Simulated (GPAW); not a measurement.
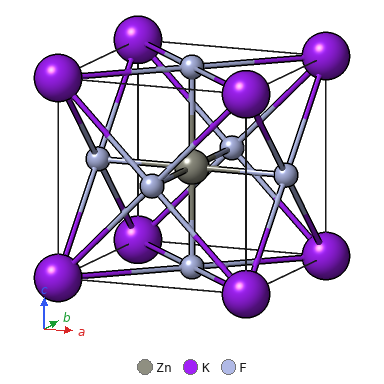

System: KZnF₃, space group Pm-3m (No. 221). The picture shows the conventional cell.

Starting cell:
```
Zn K F
1.0
     4.05000    0.00000    0.00000
     0.00000    4.05000    0.00000
     0.00000    0.00000    4.05000
Zn K F
1 1 3
Cartesian
  2.0250 2.0250 2.0250
  0.0000 0.0000 0.0000
  2.0250 0.0000 2.0250
  0.0000 2.0250 2.0250
  2.0250 2.0250 0.0000
```

How it was computed, with GPAW 26.7.0: PAW DFT in plane waves, on a grid or in atomic orbitals, no spin polarisation; energies at scaled volumes of the given cell, shape and fractions fixed, counted from the fit's minimum, third-order Birch-Murnaghan fit. Level: M06-L with D4.

```csv
setting,value
k mesh,5×5×5
occupations,Fermi–Dirac
smearing width,0.05 eV
potentials,GPAW PAW data sets (gpaw data 1.2.1)
wave cutoff,800 eV
program settings,basis pw
```

Predict the energy against volume. The volume takes the values 12.49, 12.75, 13.02, 13.29, 13.55, 13.82, 14.08 Å³/atom.

A third-order Birch–Murnaghan fit gives V0 = 13.35 Å³/atom, B0 = 94 GPa and B′ = 5.9. The energy is 18.97 meV/atom at volume 12.49 Å³/atom and 10.41 meV/atom at 14.08 Å³/atom; the lowest computed point is at volume 13.29 Å³/atom (−0.09 meV/atom).

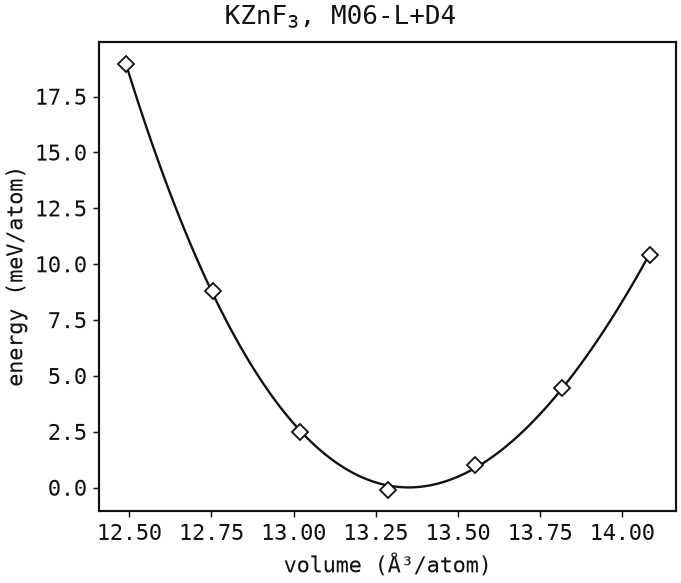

Keep in mind: the fit and the printed pressures don't fully agree, or the minimum lies near the end of the range.

Run time: the M06-L+D4 equation of state behind this (5 atoms in its input) took 22 min on one thread of Arm Neoverse V1. The host was shared with other jobs, which can slow a run.
